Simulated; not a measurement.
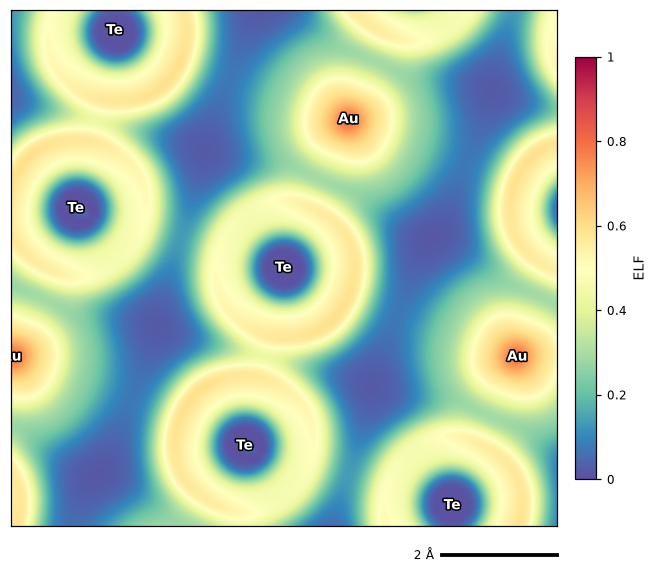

The picture shows: Te2Au. Electron localisation function on the (010) plane of the calculation cell.

Space group C2/m.

Method: DFT PBEsol, scalar-relativistic, plane waves, PAW.

Core electrons are frozen (PAW), and the valence fields are smoothed inside the atomic spheres.

Describe what can be read from this map.

Answer. The section cuts through Te and Au sites.
Te–Au (2.83 Å): the ELF is about 0.45 at the midpoint and 0.30 at its lowest between the atoms: no localised pair shows between them.
Te–Te (3.18 Å): the ELF peaks at about 0.55 in the valence shell of Te, 1.2 Å from its nucleus, and is about 0.45 at the midpoint.
The features right at Au lie inside the PAW spheres, where the map follows smoothed inner orbitals and isn't to be read closely.

Does the calculation make it a metal, or give it a gap?

Answer. It is metallic or semimetallic at this level of theory: no gap opens.

Time and hardware: the PBEsol single point behind this (12 atoms in its input) took 5.4 min of wall time on 8 threads of Arm Neoverse V1, with a peak memory of 5.6 GiB. The host was shared, so the time is rough. The program was a development build.
